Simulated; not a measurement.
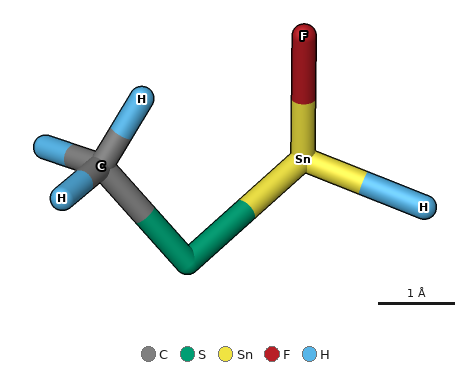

Figure 1. The input geometry (stick view, seen at a tilt). Sticks mark near contacts. Bond lengths as drawn: C–H 1.09 Å, C–S 1.82 Å, F–Sn 1.94 Å, H–Sn 1.74 Å and S–Sn 2.41 Å.

**Molecular dynamics, with input and output: CH₄FSSn (part 1 of 2)**

System: CH₄FSSn, multiplicity 2, SMILES C[S][SnH][F].
Method: UKS BLYP-d4/def2-SVP.

The geometry comes from this level: PBE0-D4/def2-TZVP.

Input
```yaml
crystal:
  periodic: [false, false, false]
  atoms:
    - {symbol: C, position_ang: [-0.886975, 0.885592, 0.548105]}
    - {symbol: S, position_ang: [-1.133453, -0.714063, -0.278075]}
    - {symbol: Sn, position_ang: [1.031910, -0.989180, -1.288894]}
    - {symbol: F, position_ang: [2.190192, -0.163872, 0.033967]}
    - {symbol: H, position_ang: [-1.032137, 1.707111, -0.151911]}
    - {symbol: H, position_ang: [-1.647018, 0.945612, 1.327047]}
    - {symbol: H, position_ang: [0.100446, 0.945452, 1.002465]}
    - {symbol: H, position_ang: [1.469136, -2.673852, -1.248403]}
basis:
  gaussian: {orbitals: def2-SVP}
magnetization: {spin_polarized: true, initial_magnetization: 1}
hamiltonian: {xc: {name: BLYP}, dispersion: d4}
md: {timestep: 0.5 fs, n_steps: 50, ensemble: nvt_langevin, temperature: 1500, initial_velocities: maxwell_boltzmann, friction: 0.01, seed: 654}
```

Run as:
```bash
dft run in.yaml --threads 4 --pin off --events-out ev --progress --plain --max-ram 10444MiB
```

Output
```
Functional definition: BLYP
  name "BLYP"
  cite "Becke, Phys. Rev. A 38, 3098 (1988) doi:10.1103/PhysRevA.38.3098"
  cite "Lee, Yang & Parr, Phys. Rev. B 37, 785 (1988) doi:10.1103/PhysRevB.37.785"
  parameter beta = 0.0042
  parameter a = 0.04918
  parameter b = 0.132
  parameter c = 0.2533
  parameter d = 0.349
  exchange = b88_x(beta = beta)
  correlation = lyp_c(a = a, b = b, c = c, d = d)
1034 factors; their error is unknown
mean field evaluation 1: about -20469.0712 eV, gradient 4.3e1 eV
mean field evaluation 2: about -20392.1633 eV, gradient 1.4e2 eV
mean field evaluation 4: about -20476.3573 eV, gradient 1.3e1 eV
mean field evaluation 8: about -20477.4408 eV, gradient 1.6e-1 eV
mean field evaluation 16: about -20477.3970 eV, gradient 3.9e-4 eV
mean field -20477.39702985 eV, -752.5304607688 hartree, gradient 1.2e-5 eV, S^2 0.752235; 1 other end points of the search recorded, 0 dependent functions left out
the calculation of the forces begins
reference -20477.39735842 eV, -752.5304728436 hartree; 29, 28 occupied and 63, 64 virtual orbitals, 1034 factors
md step     0: t =     0.00 fs  T =  1312.5 K  F+E_penalty+E_count = -20477.80532043 eV  E_kin = 1.357230 eV  (44 SCF iters)
these checks for a lower state are left out or cut short: starts, cluster_reference, orbital_swaps, neighbouring_geometries, increment
1034 factors; their error is unknown
mean field -20477.38273365 eV, -752.5299353930 hartree, gradient 1.1e-5 eV, S^2 0.752096; 0 other end points of the search recorded, 0 dependent functions left out
the calculation of the forces begins
reference -20477.38306083 eV, -752.5299474167 hartree; 29, 28 occupied and 63, 64 virtual orbitals, 1034 factors
md step     1: t =     0.50 fs  T =  1317.5 K  F+E_penalty+E_count = -20477.79153187 eV  E_kin = 1.362411 eV  (33 SCF iters, 3 dispersion substeps)
[... from here on the SCF iterations and repeated set-up lines of each step are left out, up to the last step ...]
md step     2: t =     1.00 fs  T =  1092.1 K  F+E_penalty+E_count = -20477.72620162 eV  E_kin = 1.129349 eV  (33 SCF iters, 3 dispersion substeps)
md step     3: t =     1.50 fs  T =   998.0 K  F+E_penalty+E_count = -20477.62380566 eV  E_kin = 1.032017 eV  (33 SCF iters, 3 dispersion substeps)
md step     4: t =     2.00 fs  T =   873.5 K  F+E_penalty+E_count = -20477.50804220 eV  E_kin = 0.903260 eV  (33 SCF iters, 3 dispersion substeps)
md step     5: t =     2.50 fs  T =   830.9 K  F+E_penalty+E_count = -20477.39978645 eV  E_kin = 0.859202 eV  (34 SCF iters, 3 dispersion substeps)
md step     6: t =     3.00 fs  T =   759.7 K  F+E_penalty+E_count = -20477.30788133 eV  E_kin = 0.785625 eV  (34 SCF iters, 3 dispersion substeps)
md step     7: t =     3.50 fs  T =   674.8 K  F+E_penalty+E_count = -20477.25070819 eV  E_kin = 0.697779 eV  (35 SCF iters, 3 dispersion substeps)
md step     8: t =     4.00 fs  T =   698.5 K  F+E_penalty+E_count = -20477.23864560 eV  E_kin = 0.722339 eV  (35 SCF iters, 3 dispersion substeps)
md step     9: t =     4.50 fs  T =   754.1 K  F+E_penalty+E_count = -20477.26966342 eV  E_kin = 0.779790 eV  (35 SCF iters, 3 dispersion substeps)
md step    10: t =     5.00 fs  T =   813.8 K  F+E_penalty+E_count = -20477.33644390 eV  E_kin = 0.841563 eV  (35 SCF iters, 3 dispersion substeps)
md step    11: t =     5.50 fs  T =   873.7 K  F+E_penalty+E_count = -20477.41995707 eV  E_kin = 0.903483 eV  (35 SCF iters, 3 dispersion substeps)
md step    12: t =     6.00 fs  T =  1010.0 K  F+E_penalty+E_count = -20477.50418801 eV  E_kin = 1.044432 eV  (35 SCF iters, 3 dispersion substeps)
md step    13: t =     6.50 fs  T =  1058.6 K  F+E_penalty+E_count = -20477.56692508 eV  E_kin = 1.094677 eV  (35 SCF iters, 3 dispersion substeps)
md step    14: t =     7.00 fs  T =  1032.4 K  F+E_penalty+E_count = -20477.59199040 eV  E_kin = 1.067535 eV  (35 SCF iters, 3 dispersion substeps)
md step    15: t =     7.50 fs  T =   941.0 K  F+E_penalty+E_count = -20477.57647657 eV  E_kin = 0.973108 eV  (35 SCF iters, 3 dispersion substeps)
md step    16: t =     8.00 fs  T =   911.7 K  F+E_penalty+E_count = -20477.52226185 eV  E_kin = 0.942739 eV  (35 SCF iters, 3 dispersion substeps)
md step    17: t =     8.50 fs  T =   837.6 K  F+E_penalty+E_count = -20477.43737260 eV  E_kin = 0.866167 eV  (35 SCF iters, 3 dispersion substeps)
md step    18: t =     9.00 fs  T =   778.3 K  F+E_penalty+E_count = -20477.34629777 eV  E_kin = 0.804781 eV  (34 SCF iters, 3 dispersion substeps)
md step    19: t =     9.50 fs  T =   722.5 K  F+E_penalty+E_count = -20477.28374550 eV  E_kin = 0.747153 eV  (34 SCF iters, 3 dispersion substeps)
md step    20: t =    10.00 fs  T =   700.5 K  F+E_penalty+E_count = -20477.27275046 eV  E_kin = 0.724329 eV  (34 SCF iters, 3 dispersion substeps)
md step    21: t =    10.50 fs  T =   782.9 K  F+E_penalty+E_count = -20477.30580758 eV  E_kin = 0.809552 eV  (36 SCF iters, 3 dispersion substeps)
md step    22: t =    11.00 fs  T =   838.4 K  F+E_penalty+E_count = -20477.35246707 eV  E_kin = 0.866930 eV  (37 SCF iters, 3 dispersion substeps)
md step    23: t =    11.50 fs  T =   867.6 K  F+E_penalty+E_count = -20477.38321536 eV  E_kin = 0.897191 eV  (36 SCF iters, 3 dispersion substeps)
md step    24: t =    12.00 fs  T =   849.4 K  F+E_penalty+E_count = -20477.38369339 eV  E_kin = 0.878316 eV  (36 SCF iters, 3 dispersion substeps)
md step    25: t =    12.50 fs  T =   786.7 K  F+E_penalty+E_count = -20477.34753721 eV  E_kin = 0.813544 eV  (47 SCF iters, 3 dispersion substeps)
md step    26: t =    13.00 fs  T =   763.0 K  F+E_penalty+E_count = -20477.27940454 eV  E_kin = 0.788988 eV  (36 SCF iters, 3 dispersion substeps)
md step    27: t =    13.50 fs  T =   690.2 K  F+E_penalty+E_count = -20477.19545697 eV  E_kin = 0.713700 eV  (36 SCF iters, 3 dispersion substeps)
md step    28: t =    14.00 fs  T =   563.5 K  F+E_penalty+E_count = -20477.11918972 eV  E_kin = 0.582693 eV  (36 SCF iters, 3 dispersion substeps)
md step    29: t =    14.50 fs  T =   551.0 K  F+E_penalty+E_count = -20477.06613940 eV  E_kin = 0.569829 eV  (35 SCF iters, 3 dispersion substeps)
md step    30: t =    15.00 fs  T =   541.9 K  F+E_penalty+E_count = -20477.03982480 eV  E_kin = 0.560413 eV  (36 SCF iters, 3 dispersion substeps)
md step    31: t =    15.50 fs  T =   586.3 K  F+E_penalty+E_count = -20477.04912866 eV  E_kin = 0.606274 eV  (35 SCF iters, 3 dispersion substeps)
md step    32: t =    16.00 fs  T =   575.6 K  F+E_penalty+E_count = -20477.09874633 eV  E_kin = 0.595221 eV  (35 SCF iters, 3 dispersion substeps)
md step    33: t =    16.50 fs  T =   670.7 K  F+E_penalty+E_count = -20477.18187658 eV  E_kin = 0.693590 eV  (36 SCF iters, 3 dispersion substeps)
md step    34: t =    17.00 fs  T =   784.3 K  F+E_penalty+E_count = -20477.27768520 eV  E_kin = 0.811047 eV  (35 SCF iters, 3 dispersion substeps)
md step    35: t =    17.50 fs  T =   884.3 K  F+E_penalty+E_count = -20477.36311940 eV  E_kin = 0.914414 eV  (35 SCF iters, 3 dispersion substeps)
md step    36: t =    18.00 fs  T =   996.0 K  F+E_penalty+E_count = -20477.42095953 eV  E_kin = 1.029903 eV  (35 SCF iters, 3 dispersion substeps)
md step    37: t =    18.50 fs  T =  1011.4 K  F+E_penalty+E_count = -20477.43256133 eV  E_kin = 1.045895 eV  (33 SCF iters, 3 dispersion substeps)
md step    38: t =    19.00 fs  T =  1004.0 K  F+E_penalty+E_count = -20477.39265017 eV  E_kin = 1.038175 eV  (34 SCF iters, 3 dispersion substeps)
md step    39: t =    19.50 fs  T =   942.3 K  F+E_penalty+E_count = -20477.31466329 eV  E_kin = 0.974450 eV  (33 SCF iters, 3 dispersion substeps)
md step    40: t =    20.00 fs  T =   868.4 K  F+E_penalty+E_count = -20477.23107495 eV  E_kin = 0.898031 eV  (34 SCF iters, 3 dispersion substeps)
md step    41: t =    20.50 fs  T =   803.5 K  F+E_penalty+E_count = -20477.17132345 eV  E_kin = 0.830884 eV  (34 SCF iters, 3 dispersion substeps)
md step    42: t =    21.00 fs  T =   850.5 K  F+E_penalty+E_count = -20477.15907517 eV  E_kin = 0.879484 eV  (33 SCF iters, 3 dispersion substeps)
md step    43: t =    21.50 fs  T =   936.5 K  F+E_penalty+E_count = -20477.20491415 eV  E_kin = 0.968463 eV  (33 SCF iters, 3 dispersion substeps)
md step    44: t =    22.00 fs  T =   884.4 K  F+E_penalty+E_count = -20477.28449426 eV  E_kin = 0.914503 eV  (34 SCF iters, 3 dispersion substeps)
md step    45: t =    22.50 fs  T =   860.2 K  F+E_penalty+E_count = -20477.35504669 eV  E_kin = 0.889475 eV  (35 SCF iters, 3 dispersion substeps)
md step    46: t =    23.00 fs  T =  1009.6 K  F+E_penalty+E_count = -20477.38780946 eV  E_kin = 1.044009 eV  (34 SCF iters, 3 dispersion substeps)
md step    47: t =    23.50 fs  T =  1009.0 K  F+E_penalty+E_count = -20477.36880393 eV  E_kin = 1.043384 eV  (33 SCF iters, 3 dispersion substeps)
md step    48: t =    24.00 fs  T =  1008.5 K  F+E_penalty+E_count = -20477.30232782 eV  E_kin = 1.042885 eV  (34 SCF iters, 3 dispersion substeps)
md step    49: t =    24.50 fs  T =   878.8 K  F+E_penalty+E_count = -20477.20889957 eV  E_kin = 0.908773 eV  (35 SCF iters, 3 dispersion substeps)
these checks for a lower state are left out or cut short: starts, cluster_reference, orbital_swaps, neighbouring_geometries, increment
1034 factors; their error is unknown
mean field -20476.69153496 eV, -752.5045343098 hartree, gradient 1.8e-5 eV, S^2 0.752095; 0 other end points of the search recorded, 0 dependent functions left out
the calculation of the forces begins
reference -20476.69185453 eV, -752.5045460538 hartree; 29, 28 occupied and 63, 64 virtual orbitals, 1034 factors
1034 factors; their error is unknown
mean field evaluation 416: about -20476.6915 eV, gradient 8.9e-3 eV
mean field -20476.69153496 eV, -752.5045343098 hartree, gradient 1.8e-5 eV, S^2 0.752095; 2 other end points of the search recorded, 0 dependent functions left out
the calculation of the forces begins
reference -20476.69185453 eV, -752.5045460538 hartree; 29, 28 occupied and 63, 64 virtual orbitals, 1034 factors
md step    50: t =    25.00 fs  T =   833.8 K  F+E_penalty+E_count = -20477.11598849 eV  E_kin = 0.862232 eV  (45 SCF iters, 3 dispersion substeps)
```

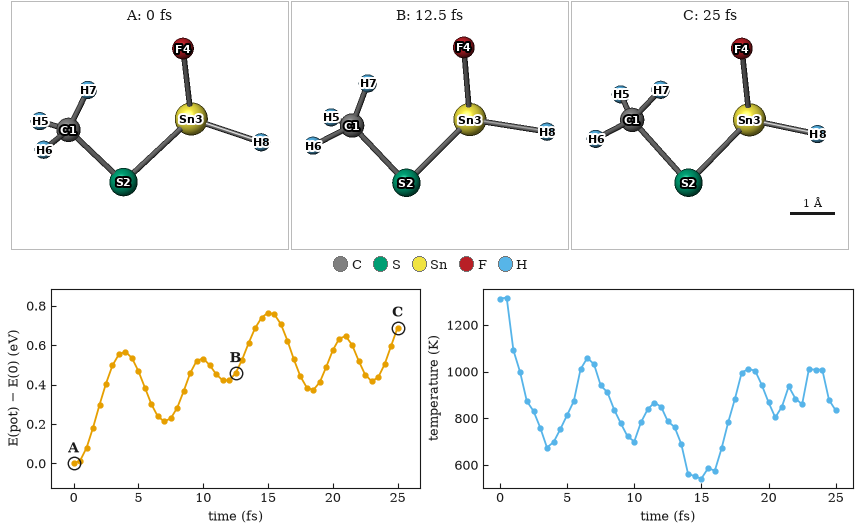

Figure 2. Frames of the molecular dynamics (ball-and-stick, seen at a tilt) above the curves, on which the letters mark them. The trajectory kept here has 51 frames over 25 fs. The temperature starts at 1312 K, ranges from 542 to 1318 K and averages 819 K over the second half. The potential energy ends 0.689 eV above its first value. After an unweighted best fit of the last frame on the first, the root-mean-square displacement is 0.29 Å, and H5 has moved furthest (0.49 Å).

```
Total energy: -20477.11630807 eV, -752.5201444335 hartree
Atom 0 at    -0.632447     1.052239     0.306865 Å, force     1.082357    -0.122581    -0.283284 eV/Å
Atom 1 at    -1.121405    -0.766520    -0.257276 Å, force    -1.743415     1.413009     0.627737 eV/Å
Atom 2 at     0.976581    -1.016032    -1.227932 Å, force     2.054334     0.217956    -0.609822 eV/Å
Atom 3 at     2.135089    -0.186450     0.211946 Å, force    -0.198042     0.116471    -0.311667 eV/Å
Atom 4 at    -0.170507     1.742244    -0.597922 Å, force    -1.565679    -1.422191     2.011347 eV/Å
Atom 5 at    -1.520945     1.432532     0.913687 Å, force     0.881381    -0.019957    -0.933342 eV/Å
Atom 6 at     0.239120     0.768560     0.980562 Å, force    -0.713736     0.855931    -0.432067 eV/Å
Atom 7 at     1.489205    -2.593238    -0.852039 Å, force     0.202800    -1.038638    -0.068902 eV/Å
Dipole moment:    -0.259141     0.089936    -0.295187 e Å
```

Trajectory as extended XYZ (Å, eV, eV/Å), 25 of the 51 frames kept, from step=0 to step=50
```
8
Properties=species:S:1:pos:R:3:forces:R:3 step=0 time_fs=0.0 energy=-20477.80532 temperature=1312.5
C    -0.8870    0.8856    0.5481    0.0277   0.0485   0.1300
S    -1.1335   -0.7141   -0.2781   -1.0231  -0.5711   0.0966
Sn    1.0319   -0.9892   -1.2889    0.1734  -0.0775  -1.4094
F     2.1902   -0.1639    0.0340    0.6682   0.5159   0.8525
H    -1.0321    1.7071   -0.1519   -0.0725   0.4703  -0.3502
H    -1.6470    0.9456    1.3270   -0.3910   0.0762   0.3992
H     0.1004    0.9455    1.0025    0.5399   0.0583   0.1969
H     1.4691   -2.6739   -1.2484    0.0774  -0.5206   0.0844
8
Properties=species:S:1:pos:R:3:forces:R:3 step=2 time_fs=1.0 energy=-20477.72620 temperature=1092.1
C    -0.8780    0.8875    0.5413    0.3995   1.5230  -0.6090
S    -1.1328   -0.7131   -0.2804   -0.9989  -0.5467   0.2321
Sn    1.0297   -0.9902   -1.2882    0.1214   0.6416  -1.3404
F     2.1934   -0.1681    0.0389    0.5902   0.5163   0.7596
H    -0.9835    1.7327   -0.2364   -0.0757  -0.8114   0.9883
H    -1.6577    0.9725    1.3208   -0.0069   0.1325  -0.0432
H     0.1365    0.9883    0.9964   -0.2851  -0.1967  -0.0788
H     1.4819   -2.6071   -1.1964    0.2555  -1.2585   0.0914
8
Properties=species:S:1:pos:R:3:forces:R:3 step=4 time_fs=2.0 energy=-20477.50804 temperature=873.5
C    -0.8695    0.8898    0.5346    0.7385   2.3993  -0.8972
S    -1.1326   -0.7137   -0.2818   -0.9669  -0.4759   0.3587
Sn    1.0274   -0.9906   -1.2874    0.0716   1.1793  -1.3339
F     2.1959   -0.1710    0.0419    0.5356   0.5395   0.6938
H    -0.9383    1.7527   -0.3086   -0.2252  -1.4833   1.8235
H    -1.6694    0.9915    1.3188    0.4247   0.1663  -0.4902
H     0.1724    1.0342    0.9865   -0.9914  -0.4788  -0.2833
H     1.4907   -2.5600   -1.1429    0.4131  -1.8464   0.1286
8
Properties=species:S:1:pos:R:3:forces:R:3 step=6 time_fs=3.0 energy=-20477.30788 temperature=759.7
C    -0.8609    0.8918    0.5270    0.9447   2.8519  -1.1893
S    -1.1327   -0.7150   -0.2823   -0.9500  -0.4213   0.4619
Sn    1.0246   -0.9907   -1.2865    0.1300   1.3234  -1.3327
F     2.1987   -0.1747    0.0448    0.4810   0.5773   0.6336
H    -0.8971    1.7598   -0.3686   -0.3909  -1.7555   2.2789
H    -1.6789    1.0098    1.3040    0.6555   0.1934  -0.6845
H     0.1957    1.0733    0.9723   -1.3402  -0.7077  -0.3258
H     1.5063   -2.5347   -1.0824    0.4699  -2.0614   0.1580
8
Properties=species:S:1:pos:R:3:forces:R:3 step=8 time_fs=4.0 energy=-20477.23865 temperature=698.5
C    -0.8502    0.8972    0.5195    0.9463   2.9351  -1.5389
S    -1.1324   -0.7164   -0.2831   -0.9403  -0.3452   0.5602
Sn    1.0216   -0.9908   -1.2853    0.3247   1.0989  -1.2777
F     2.2021   -0.1778    0.0485    0.4112   0.6083   0.5615
H    -0.8648    1.7540   -0.4076   -0.5029  -1.7723   2.4365
H    -1.6849    1.0281    1.2756    0.7100   0.2236  -0.6439
H     0.2063    1.1038    0.9561   -1.3615  -0.8472  -0.2372
H     1.5302   -2.5282   -1.0224    0.4125  -1.9011   0.1395
```

Cost: the run behind this (8 atoms in its input) needed 2 min of wall time on 4 threads of Arm Neoverse N1. The host was shared with other jobs. The program was a development build.
